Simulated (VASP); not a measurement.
# Density of states of Y

Y (space group P6₃/mmc, No. 194), with a = 3.677 Å and c = 5.655 Å. Computed with SCAN in VASP (10 × 10 × 6 k-points). The cell was relaxed with SCAN. Zero is the Fermi level.

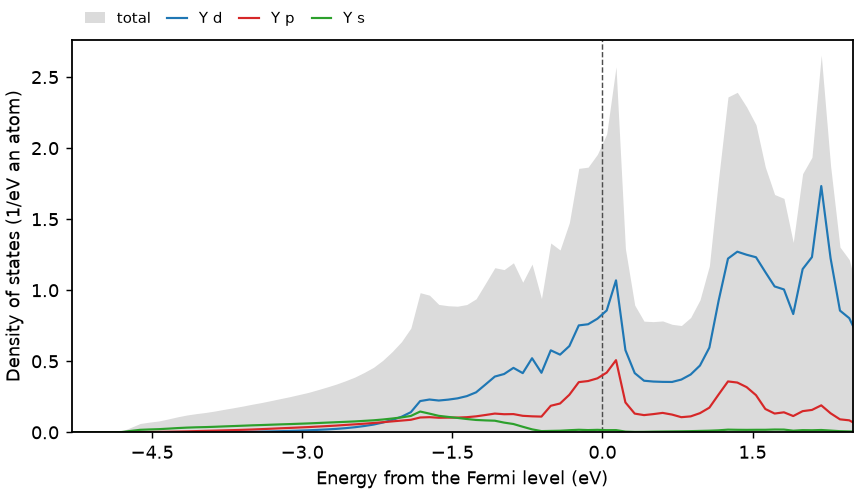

At the Fermi level there are 2.0 states per eV and atom. By $\gamma = \pi^2 k_B^2 N(E_F)/3$ this means an electronic heat capacity of 4.6 mJ/(mol K²) times the temperature, before electron–phonon coupling raises it. The filled states reach without a break from zero down to about −4.8 eV and hold 3 electrons an atom. The run's other 8 electrons an atom lie deeper. What lies between the atoms' spheres is in the total alone.

Cost of the run (VASP, SCF and DOS, SCAN, Y, 2 atoms, k-mesh 10×10×6, cutoff 400 eV): 49 s of wall time on 2 MPI ranks of Intel Xeon 6975P-C (Granite Rapids), shared host.
